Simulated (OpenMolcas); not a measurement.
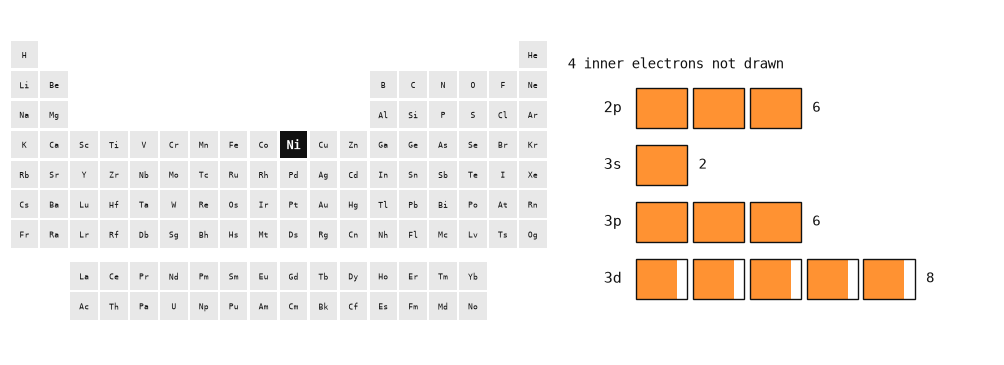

Fig. 1: Left, the place of nickel in the periodic table; right, the outer shells of the leading configuration of the lowest level: a box for each of the 2l + 1 orbitals, shaded by the share of the shell that is filled, with the electron count at the right.

**Run report: Ni²⁺, multiconfigurational calculation**

System: Ni²⁺, among 6 point charges of −1.1 e at 2.02 Å, octahedron (Oh), whose field is part of the energies.
Method: state-averaged CASSCF, active space 8 electrons in the shell 3d, basis ANO-RCC-VTZP, DKH2 scalar Hamiltonian, spin-orbit coupling by RASSI with atomic mean-field integrals (OpenMolcas).

## The input
```
&GATEWAY
Coord
1

Ni 0.0 0.0 0.0
Basis=ANO-RCC-VTZP
Group=XYZ
NoMove
AngMom=0.0 0.0 0.0
AMFI
XField
3 Angstrom 0
2.020000 0.000000 0.000000 -1.100000
0.000000 2.020000 0.000000 -1.100000
0.000000 0.000000 2.020000 -1.100000
&SEWARD
&RASSCF
FileOrb=start.orb
Symmetry=1
Spin=3
nActEl=8 0 0
Inactive=3 6
Ras2=5 0
CIRoot=10 10 1
SDav=10
CIMx=300
Iter=120 100
PrWF=0.3
OrbListing=Nothing
MaxOrb=0
>>> COPY $Project.JobIph JOB001
&RASSCF
FileOrb=start.orb
Symmetry=1
Spin=1
nActEl=8 0 0
Inactive=3 6
Ras2=5 0
CIRoot=15 15 1
SDav=15
CIMx=300
Iter=120 100
PrWF=0.3
OrbListing=Nothing
MaxOrb=0
>>> COPY $Project.JobIph JOB002
&RASSI
NrOfJobIphs=2 10 15
1 2 3 4 5 6 7 8 9 10
1 2 3 4 5 6 7 8 9 10 11 12 13 14 15
IphNames
JOB001
JOB002
EJob
SpinOrbit
DIPRint=1.0
SOCoupling=1000.0
Subsets=2
Property=9
'ANGMOM' 1 'ANGMOM' 2 'ANGMOM' 3 'MLTPL  1' 1 'MLTPL  1' 2 'MLTPL  1' 3
'AMFI' 1 'AMFI' 2 'AMFI' 3
SOProperty=3
'ANGMOM' 1 'ANGMOM' 2 'ANGMOM' 3
```

The file start.orb holds starting orbitals from an earlier step. A driver script formed the levels outside the program, from RASSI's spin-orbit matrix and the active-space energies, averaged over the components of each term or state.

Hardware: 1 CPU thread, shared host.

## The program's output (extracts)
```
--- SEWARD ---
Basis set label: NI.ANO-RCC...6S5P3D2F1G.

      Electronic valence basis set:
      ------------------
      Associated Effective Charge  28.000000 au
      Associated Actual Charge     28.000000 au
      Nuclear Model: Point charge

      Shell  nPrim  nBasis  Cartesian Spherical Contaminant
         s      21       6        X
         p      15       5        X
         d      10       3                 X
         f       6       2                 X
         g       4       1                 X
                  Relativistic Douglas-Kroll-Hess integrals:
                    - DKH order of Hamiltonian: 2
                    - DKH order of Properties : 0
                  Atomic mean-field integrals
--- RASSCF ---
Wave function specifications:
      -----------------------------

      Number of closed shell electrons          18
      Number of electrons in active shells       8
      Max number of holes in RAS1 space          0
      Max nr of electrons in RAS3 space          0
      Number of inactive orbitals                9
      Number of active orbitals                  5
      Number of secondary orbitals              45
      Spin quantum number                      1.0
      State symmetry                             1
Orbital specifications:
      -----------------------

      Symmetry species                           1   2
                                                ag  au
      Frozen orbitals                            0   0
      Inactive orbitals                          3   6
      Active orbitals                            5   0
      RAS1 orbitals                              0   0
      RAS2 orbitals                              5   0
      RAS3 orbitals                              0   0
      Secondary orbitals                        22  23
      Deleted orbitals                           0   0
      Number of basis functions                 30  29
      Number of CSFs                            10
      Number of root(s) required                10
      Iter CI   SX   CI       RASSCF       Energy    max ROT     max BLB   max BLB  Level Ln srch  Step   QN
          iter iter root      energy       change     param      element    value   shift minimum  type update
 Nr of preliminary CI iterations:   1
      Total energies have been shifted. Add                -1000.00 au
        1   1   10    0  -521.53766439    0.00E+00   1.08E-01*   6  14 1  3.27E-01*  0.00   0.00    SX    NO
        2   1   11    0  -521.59456185   -5.69E-02*  5.87E-02    6  12 2  2.73E-01*  0.22   0.00    SX    NO
        3   1   11    0  -521.61434109   -1.98E-02*  5.11E-02    4  10 2 -2.02E-01*  0.00   0.00    SX    NO
        4   1   11    0  -521.61985470   -5.51E-03*  4.54E-02    6  12 2  1.81E-01*  0.18   0.00    SX    NO
        5   1   11    0  -521.62796123   -8.11E-03* -1.87E-02    6  12 2 -1.53E-01*  0.00   0.55    LS   YES
        6   1   10    0  -521.64553214   -1.76E-02*  1.55E-03    6  12 2 -1.48E-02*  0.07   1.09    QN   YES
        7   1    7    0  -521.64566340   -1.31E-04*  7.97E-05    6  12 2 -4.94E-04*  0.07   1.02    QN   YES
        8   1    6    0  -521.64566359   -1.90E-07* -2.98E-05    4  12 1 -7.44E-05   0.07   1.22    QN   YES
        9   1    5    0  -521.64566360   -1.10E-08*  3.10E-06    6  12 2  1.23E-05   0.07   1.07    QN   YES
       10   1    3    0  -521.64566360   -1.53E-10  -4.59E-07    3  11 1 -2.61E-06   0.07   1.13    QN   YES
      Convergence after 10 iterations
       11   1    3    0  -521.64566360   -5.46E-12  -4.59E-07    8  16 1  2.26E-07   0.07   1.13    QN   YES
      Natural orbitals and occupation numbers for root  1
      sym 1:   2.000000   1.000000   2.000000   2.000000   1.000000
      Natural orbitals and occupation numbers for root  2
      sym 1:   2.000000   1.948360   1.948360   1.051640   1.051640
      Natural orbitals and occupation numbers for root  3
      sym 1:   2.000000   1.054686   1.945314   1.054686   1.945314
::    RASSCF root number  1 Total energy:  -1521.68331188
::    RASSCF root number  2 Total energy:  -1521.67452114
::    RASSCF root number  3 Total energy:  -1521.67452114
::    RASSCF root number  4 Total energy:  -1521.67452114
::    RASSCF root number  5 Total energy:  -1521.66753486
::    RASSCF root number  6 Total energy:  -1521.66753486
::    RASSCF root number  7 Total energy:  -1521.66753486
::    RASSCF root number  8 Total energy:  -1521.58238537
::    RASSCF root number  9 Total energy:  -1521.58238537
::    RASSCF root number 10 Total energy:  -1521.58238537
--- RASSCF ---
Wave function specifications:
      -----------------------------

      Number of closed shell electrons          18
      Number of electrons in active shells       8
      Max number of holes in RAS1 space          0
      Max nr of electrons in RAS3 space          0
      Number of inactive orbitals                9
      Number of active orbitals                  5
      Number of secondary orbitals              45
      Spin quantum number                      0.0
      State symmetry                             1
Orbital specifications:
      -----------------------

      Symmetry species                           1   2
                                                ag  au
      Frozen orbitals                            0   0
      Inactive orbitals                          3   6
      Active orbitals                            5   0
      RAS1 orbitals                              0   0
      RAS2 orbitals                              5   0
      RAS3 orbitals                              0   0
      Secondary orbitals                        22  23
      Deleted orbitals                           0   0
      Number of basis functions                 30  29
      Number of CSFs                            15
      Number of root(s) required                15
      Iter CI   SX   CI       RASSCF       Energy    max ROT     max BLB   max BLB  Level Ln srch  Step   QN
          iter iter root      energy       change     param      element    value   shift minimum  type update
 Nr of preliminary CI iterations:   1
      Total energies have been shifted. Add                -1000.00 au
        1   1    7    0  -521.55873345    0.00E+00   4.20E-03    4  12 1 -1.06E-02*  0.07   0.00    SX    NO
        2   1   10    0  -521.55883629   -1.03E-04* -2.17E-03    6  12 2 -1.01E-02*  0.06   0.00    SX    NO
        3   1   10    0  -521.55884582   -9.52E-06*  2.20E-03    6  12 2  7.79E-03*  0.07   0.00    SX    NO
        4   1   10    0  -521.55885319   -7.37E-06*  2.01E-03    6  12 2 -7.53E-03*  0.06   0.00    SX    NO
        5   1   10    0  -521.55885905   -5.86E-06* -9.65E-04    6  12 2  6.95E-03*  0.07   0.52    LS   YES
        6   1    5    0  -521.55889785   -3.88E-05* -9.10E-06    4  12 1 -4.03E-05   0.06   1.00    QN   YES
        7   1    5    0  -521.55889785   -1.80E-09   1.15E-06    3  11 1  6.77E-06   0.06   1.11    QN   YES
      Convergence after  7 iterations
        8   1    5    0  -521.55889785   -4.27E-11   1.15E-06    3  11 1  6.66E-07   0.06   1.11    QN   YES
      Natural orbitals and occupation numbers for root  1
      sym 1:   1.966563   1.273411   1.834432   1.652184   1.273411
      Natural orbitals and occupation numbers for root  2
      sym 1:   1.668890   1.273411   1.801021   1.983268   1.273411
      Natural orbitals and occupation numbers for root  3
      sym 1:   1.371243   1.511698   1.677296   1.958666   1.481097
::    RASSCF root number  1 Total energy:  -1521.60221290
::    RASSCF root number  2 Total energy:  -1521.60221290
::    RASSCF root number  3 Total energy:  -1521.59673976
::    RASSCF root number  4 Total energy:  -1521.59673976
::    RASSCF root number  5 Total energy:  -1521.59673976
::    RASSCF root number  6 Total energy:  -1521.55949391
::    RASSCF root number  7 Total energy:  -1521.55783681
::    RASSCF root number  8 Total energy:  -1521.55783681
::    RASSCF root number  9 Total energy:  -1521.55783681
::    RASSCF root number 10 Total energy:  -1521.55544248
::    RASSCF root number 11 Total energy:  -1521.55544248
::    RASSCF root number 12 Total energy:  -1521.55315300
::    RASSCF root number 13 Total energy:  -1521.55315300
::    RASSCF root number 14 Total energy:  -1521.55315300
::    RASSCF root number 15 Total energy:  -1521.38547433
--- RASSI ---
SPIN-FREE ENERGIES:
  (Shifted by EMIN (a.u.) =      -1521.6833118813)

 SF State       Relative EMIN(au)   Rel lowest level(eV)    D:o, cm**(-1)      L_eff

     1             0.0000000000        0.0000000000              0.0000         3.0
     2             0.0087907389        0.2392081908           1929.3442         3.0
     3             0.0087907389        0.2392081908           1929.3442         3.0
     4             0.0087907389        0.2392081908           1929.3442         3.0
     5             0.0157770258        0.4293147423           3462.6569         3.0
     6             0.0157770258        0.4293147423           3462.6569         3.0
     7             0.0157770258        0.4293147423           3462.6569         3.0
    11             0.0810989773        2.2068155957          17799.1681         2.1
    12             0.0810989773        2.2068155957          17799.1681         2.1
    13             0.0865721200        2.3557473954          19000.3841         2.0
    14             0.0865721200        2.3557473954          19000.3841         2.0
    15             0.0865721200        2.3557473954          19000.3841         2.0
    10             0.1009265163        2.7463504164          22150.8100         1.0
     8             0.1009265163        2.7463504164          22150.8100         1.0
     9             0.1009265163        2.7463504164          22150.8100         1.0
    16             0.1238179719        3.3692586579          27174.9037         4.0
    17             0.1254750742        3.4143507071          27538.5956         4.0
    18             0.1254750742        3.4143507071          27538.5956         4.0
    19             0.1254750742        3.4143507071          27538.5956         4.0
    20             0.1278694048        3.4795037618          28064.0905         4.0
    21             0.1278694048        3.4795037618          28064.0905         4.0
    22             0.1301588807        3.5418035769          28566.5724         4.0
    23             0.1301588807        3.5418035769          28566.5724         4.0
    24             0.1301588807        3.5418035769          28566.5724         4.0
    25             0.2978375516        8.1045726557          65367.7868         0.0
     Dipole printing threshold changed to   1.00000000E+00
Eigenvalues of complex Hamiltonian:
   -----------------------------------
  (Shifted by EMIN (a.u.) =      -1521.6833118813)

 SO State       Relative EMIN(au)   Rel lowest level(eV)    D:o, cm**(-1)     J-value

     1            -0.0017685974        0.0000000000              0.0000         2.9
     2            -0.0017685974        0.0000000000              0.0000         3.2
     3            -0.0017685974        0.0000000000              0.0000         2.9
     4             0.0058252375        0.2066387753           1666.6541         3.4
     5             0.0058252375        0.2066387753           1666.6541         2.8
     6             0.0067103191        0.2307230726           1860.9071         3.4
     7             0.0067103191        0.2307230726           1860.9071         3.4
     8             0.0067103191        0.2307230726           1860.9071         2.0
     9             0.0101140698        0.3233438483           2607.9440         2.3
    10             0.0101140698        0.3233438483           2607.9440         2.3
    11             0.0101140698        0.3233438483           2607.9440         2.3
    12             0.0102941837        0.3282449961           2647.4744         2.4
    13             0.0111767825        0.3522617337           2841.1825         3.2
    14             0.0147683381        0.4499929390           3629.4378         2.5
    15             0.0147683381        0.4499929390           3629.4378         2.7
    16             0.0147683381        0.4499929390           3629.4378         2.5
    17             0.0188700557        0.5616063609           4529.6608         1.7
    18             0.0188700557        0.5616063608           4529.6608         2.1
    19             0.0188700557        0.5616063608           4529.6608         2.1
    20             0.0198011198        0.5869419078           4734.0057         1.5
    21             0.0198011198        0.5869419077           4734.0057         1.9
    22             0.0805461624        2.2398987239          18066.0016         1.6
    23             0.0805461624        2.2398987239          18066.0016         1.6
    24             0.0854426187        2.3731380861          19140.6495         1.3
    25             0.0854426187        2.3731380861          19140.6495         1.7
    26             0.0854426187        2.3731380861          19140.6495         1.7
    27             0.1003260240        2.7781361779          22407.1794         1.0
    28             0.1003260240        2.7781361779          22407.1794         2.0
    29             0.1008347410        2.7919790706          22518.8299         1.8
    30             0.1008347410        2.7919790706          22518.8299         1.8
    31             0.1008347410        2.7919790706          22518.8299         1.0
    32             0.1024340707        2.8354990499          22869.8422         0.6
    33             0.1024340707        2.8354990499          22869.8422         0.6
    34             0.1024340707        2.8354990499          22869.8422         1.0
    35             0.1036597006        2.8688501375          23138.8368         0.0
    36             0.1238999160        3.4196144563          27581.0506         3.2
    37             0.1255531824        3.4646021275          27943.9007         2.8
    38             0.1255531824        3.4646021275          27943.9007         3.2
    39             0.1255531824        3.4646021275          27943.9007         3.5
    40             0.1279641192        3.5302070597          28473.0401         2.8
    41             0.1279641192        3.5302070597          28473.0401         3.4
Weights of the five most important spin-orbit-free states for each spin-orbit state.

 SO State  Total energy (au)           Spin-free states, spin, and weights
 -------------------------------------------------------------------------------------------------------
    1        -0.001769       1 1.0  0.8618    4 1.0  0.0601    2 1.0  0.0457    3 1.0  0.0286    5 1.0  0.0014
    2        -0.001769       1 1.0  0.8618    3 1.0  0.0632    2 1.0  0.0580    4 1.0  0.0132    7 1.0  0.0014
    3        -0.001769       1 1.0  0.8618    4 1.0  0.0611    3 1.0  0.0426    2 1.0  0.0307    5 1.0  0.0012
    4         0.005825       4 1.0  0.5649    2 1.0  0.1684    3 1.0  0.1200    6 1.0  0.0743    7 1.0  0.0678
    5         0.005825       3 1.0  0.4489    2 1.0  0.4005    5 1.0  0.0935    7 1.0  0.0294    6 1.0  0.0229
    6         0.006710       4 1.0  0.4189    3 1.0  0.2216    2 1.0  0.1977    5 1.0  0.0783    6 1.0  0.0447
    7         0.006710       4 1.0  0.4183    2 1.0  0.2216    3 1.0  0.1984    5 1.0  0.0787    7 1.0  0.0426
    8         0.006710       2 1.0  0.4190    3 1.0  0.4183    7 1.0  0.0805    6 1.0  0.0765    5 1.0  0.0042
    9         0.010114       4 1.0  0.3834    3 1.0  0.3392    1 1.0  0.1330    5 1.0  0.0488    2 1.0  0.0444
   10         0.010114       4 1.0  0.3825    2 1.0  0.3391    1 1.0  0.1330    5 1.0  0.0472    3 1.0  0.0454
   11         0.010114       2 1.0  0.3835    3 1.0  0.3824    1 1.0  0.1330    7 1.0  0.0492    6 1.0  0.0469
   12         0.010294       4 1.0  0.3333    3 1.0  0.3333    2 1.0  0.3333    1 1.0  0.0000    5 1.0  0.0000
```

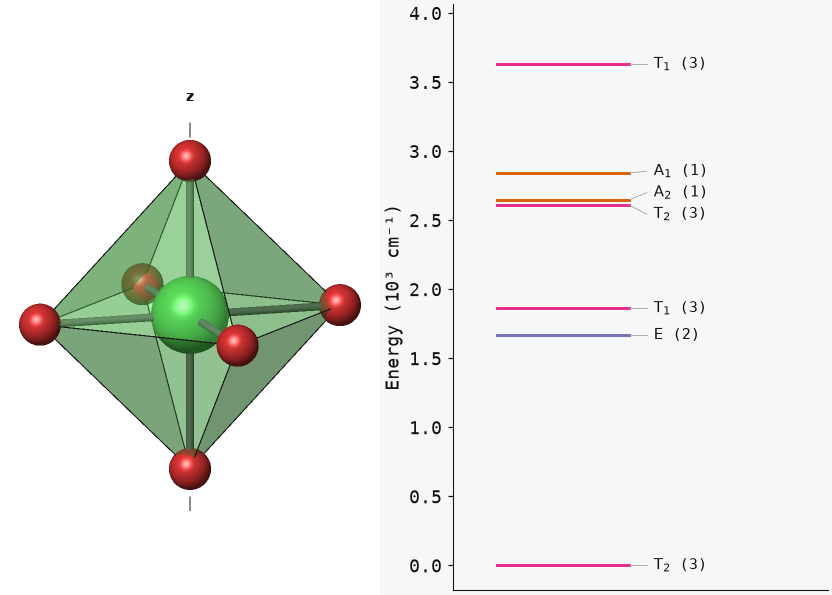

Fig. 2: Ni²⁺ (3d⁸) among 6 point charges of −1.1 e at 2.02 Å, arranged as: octahedron (Oh), with its levels. Labels give the representation in O, Td, D4 or D3 as the site allows (double group for half-integer spin) where it could be assigned and, in brackets, the degeneracy; spin-free states, where drawn, share the zero of the spin-orbit levels. The ground level is T₂, 3-fold degenerate, 100 % from states of spin multiplicity 3. The next level lies at 1,670 cm⁻¹ (E).

## Results in brief

- outcome: converged
- energy of the lowest spin-free term: −1521.68331 hartree
- energy of the lowest spin-orbit level: −1521.68508 hartree
- largest spread among components of a term: 0.0 cm⁻¹
- wall time: 7.7 s

## Remarks

Without dynamic correlation the splittings between terms come out too large, often by 20 to 50 %. To bear in mind: point charges lack covalency, field too small at true ligand charges.
